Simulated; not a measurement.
# C4H8O: a spread of methods and bases, part 2 of 2

Gaussian basis; the settings change from run to run. The steps go on from the part before.

## Step 7: B3LYP/6-31++G**

Set apart from the defaults: charge +1, multiplicity 2, D4 dispersion, the search for lower states set to light.

in.yaml reads:

```yaml
crystal:
  periodic: [false, false, false]
  atoms:
    - {symbol: C, position_ang: [0.767481, 1.100590, 0.343242]}
    - {symbol: C, position_ang: [-0.277805, 0.295931, 0.145208]}
    - {symbol: C, position_ang: [-1.691364, 0.663109, 0.436212]}
    - {symbol: O, position_ang: [-0.212956, -0.962947, -0.344763]}
    - {symbol: C, position_ang: [1.060399, -1.461479, -0.671114]}
    - {symbol: H, position_ang: [0.601411, 2.091323, 0.741319]}
    - {symbol: H, position_ang: [1.786264, 0.813937, 0.125472]}
    - {symbol: H, position_ang: [-2.120194, -0.031151, 1.163636]}
    - {symbol: H, position_ang: [-1.757150, 1.675775, 0.830472]}
    - {symbol: H, position_ang: [-2.294523, 0.594595, -0.472918]}
    - {symbol: H, position_ang: [0.910626, -2.473539, -1.043832]}
    - {symbol: H, position_ang: [1.712026, -1.488412, 0.209077]}
    - {symbol: H, position_ang: [1.536485, -0.852433, -1.447312]}
basis:
  gaussian: {orbitals: "6-31++G**"}
total_charge: 1
magnetization: {spin_polarized: true, initial_magnetization: 1}
hamiltonian: {xc: {name: B3LYP}, dispersion: d4}
scf: {lower_state_search: light}
output: {forces: true}
```

Command:

```console
$ dft run in.yaml --threads 4 --pin off --events-out ev --progress --plain --max-ram 10444MiB
```

What it wrote, shortened:

```text
Functional definition: B3LYP
  name "B3LYP"
  cite "Stephens, Devlin, Chabalowski & Frisch, J. Phys. Chem. 98, 11623 (1994) doi:10.1021/j100096a001"
  cite "Becke, Phys. Rev. A 38, 3098 (1988) doi:10.1103/PhysRevA.38.3098"
  cite "Lee, Yang & Parr, Phys. Rev. B 37, 785 (1988) doi:10.1103/PhysRevB.37.785"
  cite "Vosko, Wilk & Nusair, Can. J. Phys. 58, 1200 (1980) doi:10.1139/p80-159"
[...]
1300 factors; integrals over basis functions are off by at most 1.1e-3 eV
[...]
mean field -6316.82976581 eV, -232.1392121926 hartree, gradient 1.9e-5 eV, S^2 0.757395; 0 other end points of the search recorded, 0 dependent functions left out
[...]
reference -6316.83007894 eV, -232.1392236999 hartree; 20, 19 occupied and 123, 124 virtual orbitals, 1300 factors
Total energy: -6317.13874639 eV, -232.1505670192 hartree
[...]
Atom 3 at    -0.212956    -0.962947    -0.344763 Å, force    -0.109266     2.561061     0.994218 eV/Å
Atom 4 at     1.060399    -1.461479    -0.671114 Å, force     1.510824    -1.058931    -0.566907 eV/Å
Atom 5 at     0.601411     2.091323     0.741319 Å, force     0.004861     0.147776     0.055698 eV/Å
Atom 6 at     1.786264     0.813937     0.125472 Å, force     0.162632     0.050518     0.001616 eV/Å
Atom 7 at    -2.120194    -0.031151     1.163636 Å, force    -0.026966    -0.116761     0.043618 eV/Å
Atom 8 at    -1.757150     1.675775     0.830472 Å, force    -0.069038     0.056574     0.029181 eV/Å
Atom 9 at    -2.294523     0.594595    -0.472918 Å, force    -0.042895    -0.060449    -0.103368 eV/Å
Atom 10 at     0.910626    -2.473539    -1.043832 Å, force    -0.024537     0.015697     0.008687 eV/Å
Atom 11 at     1.712026    -1.488412     0.209077 Å, force    -0.124823    -0.095965     0.022291 eV/Å
Atom 12 at     1.536485    -0.852433    -1.447312 Å, force    -0.133107    -0.065659    -0.056882 eV/Å
Dipole moment:     0.355268     0.316020     0.083746 e Å
```

Run time: 3.9 s. Hardware: 4 threads of Arm Neoverse V1, shared host; peak memory 0.49 GiB.

Largest force 5.826 eV/Å, ⟨S²⟩ 0.757.

## Step 8: B2PLYP/6-31G

Set apart from the defaults: atoms shaken by 0.15 Å.

in.yaml reads:

```yaml
crystal:
  periodic: [false, false, false]
  atoms:
    - {symbol: C, position_ang: [0.766008, 1.127899, 0.182033]}
    - {symbol: C, position_ang: [-0.115447, 0.356163, 0.170825]}
    - {symbol: C, position_ang: [-1.764076, 0.478238, 0.490003]}
    - {symbol: O, position_ang: [-0.497859, -1.298044, -0.447249]}
    - {symbol: C, position_ang: [1.025569, -1.534355, -0.968989]}
    - {symbol: H, position_ang: [0.686833, 2.112137, 0.937681]}
    - {symbol: H, position_ang: [1.642903, 0.969449, 0.543905]}
    - {symbol: H, position_ang: [-2.013412, 0.468574, 1.193642]}
    - {symbol: H, position_ang: [-1.796220, 1.588146, 0.838320]}
    - {symbol: H, position_ang: [-2.263013, 0.598624, -0.348675]}
    - {symbol: H, position_ang: [0.719293, -2.484234, -0.916110]}
    - {symbol: H, position_ang: [1.653495, -1.142203, 0.506137]}
    - {symbol: H, position_ang: [1.466930, -0.698015, -1.448613]}
basis:
  gaussian: {orbitals: 6-31G}
hamiltonian: {xc: {name: B2PLYP}}
output: {forces: true}
```

The command is unchanged.

What it wrote, shortened:

```text
Functional definition: B2PLYP
  name "B2PLYP"
  cite "Grimme, J. Chem. Phys. 124, 034108 (2006) doi:10.1063/1.2148954"
  cite "Becke, Phys. Rev. A 38, 3098 (1988) doi:10.1103/PhysRevA.38.3098"
  cite "Lee, Yang & Parr, Phys. Rev. B 37, 785 (1988) doi:10.1103/PhysRevB.37.785"
[...]
839 factors; integrals over basis functions are off by at most 2.4e-4 eV
[...]
mean field -6293.13720480 eV, -231.2685266347 hartree, gradient 4.5e-6 eV, S^2 0.000000; 0 other end points of the search recorded, 0 dependent functions left out
5 core orbitals not correlated: weight in the atoms' cores, before any rotation towards them, 1.000 or more for the frozen orbitals, at most 0.000 for the correlated occupied ones
reference -6293.13734278 eV, -231.2685317056 hartree; 15, 15 occupied and 41, 41 virtual orbitals, 839 factors
second order -19.21784838 eV of doubles, -0.00000000 eV of singles
[...]
Atom 3 at    -0.497859    -1.298044    -0.447249 Å, force     3.954239     4.561695    -0.073909 eV/Å
Atom 4 at     1.025569    -1.534355    -0.968989 Å, force    -1.135758     3.655633     7.176594 eV/Å
Atom 5 at     0.686833     2.112137     0.937681 Å, force    -1.158540    -1.564062    -2.448298 eV/Å
Atom 6 at     1.642903     0.969449     0.543905 Å, force     7.090025    -1.849936    -0.072113 eV/Å
Atom 7 at    -2.013412     0.468574     1.193642 Å, force   -12.544137    -5.530611    34.130742 eV/Å
Atom 8 at    -1.796220     1.588146     0.838320 Å, force     0.630941     0.802260    -1.515021 eV/Å
Atom 9 at    -2.263013     0.598624    -0.348675 Å, force    -2.888120    -1.064875    -3.879609 eV/Å
Atom 10 at     0.719293    -2.484234    -0.916110 Å, force     1.402477    -4.546751    -1.505559 eV/Å
Atom 11 at     1.653495    -1.142203     0.506137 Å, force    -0.538550    -1.794343    -3.597776 eV/Å
Atom 12 at     1.466930    -0.698015    -1.448613 Å, force     0.217030    -0.220228    -1.613458 eV/Å
Dipole moment:     0.223190     0.362742     0.115522 e Å
```

Wall time 2.3 s (4 threads of Arm Neoverse V1, shared host); peak memory 0.49 GiB.

Largest force 36.781 eV/Å, dipole 2.12 D.

## Step 9: LC-wPBE/aug-cc-pVTZ

Options: charge +1, multiplicity 2, atoms shaken by 0.15 Å, high accuracy.

in.yaml reads:

```yaml
crystal:
  periodic: [false, false, false]
  atoms:
    - {symbol: C, position_ang: [0.731596, 1.185502, 0.250319]}
    - {symbol: C, position_ang: [-0.284697, 0.544915, 0.484035]}
    - {symbol: C, position_ang: [-1.839778, 0.806326, 0.443101]}
    - {symbol: O, position_ang: [-0.534229, -1.068515, -0.253626]}
    - {symbol: C, position_ang: [1.217790, -1.486303, -0.562204]}
    - {symbol: H, position_ang: [0.139945, 2.069124, 0.746014]}
    - {symbol: H, position_ang: [1.656812, 0.879129, 0.273543]}
    - {symbol: H, position_ang: [-2.222734, -0.079756, 1.279011]}
    - {symbol: H, position_ang: [-1.508247, 1.767374, 0.993282]}
    - {symbol: H, position_ang: [-2.007794, 0.467492, -0.765659]}
    - {symbol: H, position_ang: [0.955726, -2.451880, -0.847096]}
    - {symbol: H, position_ang: [1.631092, -1.518522, 0.265492]}
    - {symbol: H, position_ang: [1.484312, -0.916321, -1.386803]}
basis:
  gaussian: {orbitals: aug-cc-pVTZ}
total_charge: 1
magnetization: {spin_polarized: true, initial_magnetization: 1}
hamiltonian: {xc: {name: LC-wPBE}}
accuracy: high
```

Launched as before.

What it wrote, shortened:

```text
Functional definition: LC-wPBE
  name "LC-wPBE"
  cite "Vydrov & Scuseria, J. Chem. Phys. 125, 234109 (2006) doi:10.1063/1.2409292"
  cite "Heyd & Scuseria, J. Chem. Phys. 120, 7274 (2004) doi:10.1063/1.1668634"
  cite "Ernzerhof & Perdew, J. Chem. Phys. 109, 3313 (1998) doi:10.1063/1.476928"
  cite "Perdew, Burke & Ernzerhof, Phys. Rev. Lett. 77, 3865 (1996) doi:10.1103/PhysRevLett.77.3865"
  parent pbe
[...]
6361 factors; integrals over basis functions are off by at most 3.4e-9 eV
1244 factors; integrals over basis functions are off by at most 2.3e-9 eV
[...]
mean field -6305.98411315 eV, -231.7406418086 hartree, gradient 2.3e-8 eV, S^2 0.761343; 2 other end points of the search recorded, 0 dependent functions left out
reference -6305.98411315 eV, -231.7406418086 hartree; 20, 19 occupied and 394, 395 virtual orbitals, 6361 factors
Total energy: -6305.98411315 eV, -231.7406418086 hartree
```

Run time: 90 s. Hardware: 4 threads of Arm Neoverse V1, shared host; peak memory 7.8 GiB.

⟨S²⟩ 0.761.

## Step 10: BLYP/def2-TZVPD

Options: atoms shaken by 0.08 Å, the search for lower states set to full.

in.yaml reads:

```yaml
crystal:
  periodic: [false, false, false]
  atoms:
    - {symbol: C, position_ang: [0.749393, 1.031251, 0.280071]}
    - {symbol: C, position_ang: [-0.413067, 0.429743, 0.288590]}
    - {symbol: C, position_ang: [-1.692675, 0.723037, 0.422386]}
    - {symbol: O, position_ang: [-0.206737, -0.955560, -0.232878]}
    - {symbol: C, position_ang: [1.039131, -1.543615, -0.610840]}
    - {symbol: H, position_ang: [0.648423, 2.126494, 0.665580]}
    - {symbol: H, position_ang: [1.825683, 0.899896, 0.129925]}
    - {symbol: H, position_ang: [-2.142857, -0.248242, 1.129896]}
    - {symbol: H, position_ang: [-1.707263, 1.647731, 0.971314]}
    - {symbol: H, position_ang: [-2.332623, 0.678709, -0.388783]}
    - {symbol: H, position_ang: [1.120056, -2.399599, -1.016835]}
    - {symbol: H, position_ang: [1.741700, -1.453253, 0.145273]}
    - {symbol: H, position_ang: [1.465665, -0.970744, -1.489224]}
basis:
  gaussian: {orbitals: def2-TZVPD}
hamiltonian: {xc: {name: BLYP}}
scf: {lower_state_search: full}
output: {forces: true}
```

Same command.

What it wrote, shortened:

```text
Functional definition: BLYP
  name "BLYP"
  cite "Becke, Phys. Rev. A 38, 3098 (1988) doi:10.1103/PhysRevA.38.3098"
  cite "Lee, Yang & Parr, Phys. Rev. B 37, 785 (1988) doi:10.1103/PhysRevB.37.785"
[...]
1288 factors; their error is unknown
[...]
mean field -6321.72860170 eV, -232.3192410908 hartree, gradient 1.4e-5 eV, S^2 0.000000; 0 other end points of the search recorded, 0 dependent functions left out
[...]
reference -6321.72899257 eV, -232.3192554552 hartree; 20, 20 occupied and 240, 240 virtual orbitals, 1288 factors
Total energy: -6321.72899257 eV, -232.3192554552 hartree
Atom 0 at     0.749393     1.031251     0.280071 Å, force     0.930946     5.913293     2.198397 eV/Å
Atom 1 at    -0.413067     0.429743     0.288590 Å, force     8.573513    -5.719241    -3.920875 eV/Å
Atom 2 at    -1.692675     0.723037     0.422386 Å, force    -5.535909    -1.472306     4.925999 eV/Å
Atom 3 at    -0.206737    -0.955560    -0.232878 Å, force    -2.269159    -1.571242     0.083133 eV/Å
Atom 4 at     1.039131    -1.543615    -0.610840 Å, force    -0.147560     8.409704     0.279988 eV/Å
Atom 5 at     0.648423     2.126494     0.665580 Å, force     0.168876    -1.291210    -0.572079 eV/Å
Atom 6 at     1.825683     0.899896     0.129925 Å, force    -0.701078    -1.141083    -0.246147 eV/Å
Atom 7 at    -2.142857    -0.248242     1.129896 Å, force     0.718700     2.586913    -1.302813 eV/Å
Atom 8 at    -1.707263     1.647731     0.971314 Å, force    -0.901177     0.652612     0.386160 eV/Å
Atom 9 at    -2.332623     0.678709    -0.388783 Å, force    -1.099558     0.195173    -2.078022 eV/Å
Atom 10 at     1.120056    -2.399599    -1.016835 Å, force    -1.281256    -7.051140    -2.186110 eV/Å
Atom 11 at     1.741700    -1.453253     0.145273 Å, force     1.584673     0.120647     1.870599 eV/Å
Atom 12 at     1.465665    -0.970744    -1.489224 Å, force    -0.041009     0.367882     0.561770 eV/Å
Dipole moment:     0.037014     0.097387     0.001852 e Å
```

Wall time 3.4 s (4 threads of Arm Neoverse V1, shared host); peak memory 0.49 GiB.

Largest force 11.027 eV/Å, dipole 0.50 D.

## Step 11: All runs side by side

```
              level  charge  multiplicity               geometry  functions  energy (eV)    time
 wB97X/ANO-RCC-VTZP       0             1                 shaken        262    -6326.532     9 s
      B97/6-31++G**       0             3                relaxed        143    -6318.555     9 s
     revPBE0/6-31G*       0             1                relaxed         91    -6321.938  0.85 s
r2SCAN0/aug-cc-pVDZ       0             1  relaxed, point charge        187    -6321.149   5.5 s
        HSE06/6-31G       0             3                relaxed         61    -6310.613   5.5 s
    B3LYP/6-31++G**       1             2                relaxed        143    -6317.139   3.9 s
       B2PLYP/6-31G       0             1                 shaken         61    -6298.326   2.3 s
LC-wPBE/aug-cc-pVTZ       1             2                 shaken        414    -6305.984    90 s
    BLYP/def2-TZVPD       0             1                 shaken        260    -6321.729   3.4 s
```

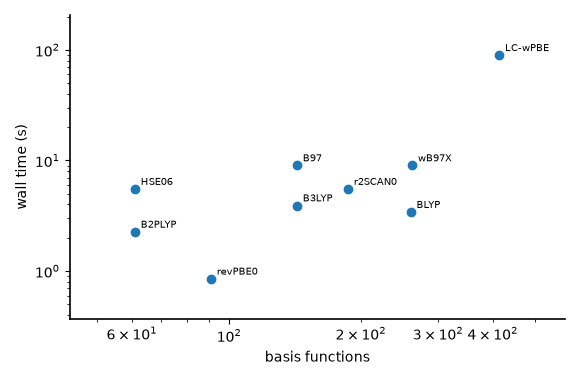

Wall time against the number of basis functions (shared host).

## Step 12: What came out

What follows sums up all 2 parts.

| quantity | value |
| --- | --- |
| runs | 9 |
| quickest | revPBE0/6-31G*, 0.85 s |
| slowest | LC-wPBE/aug-cc-pVTZ, 90 s |

The runs differ in state or geometry as well as level, so their energies can't be set against each other. Run time spans a factor of 105, from revPBE0/6-31G* to LC-wPBE/aug-cc-pVTZ. The jobs differ in tasks and options as well as level.
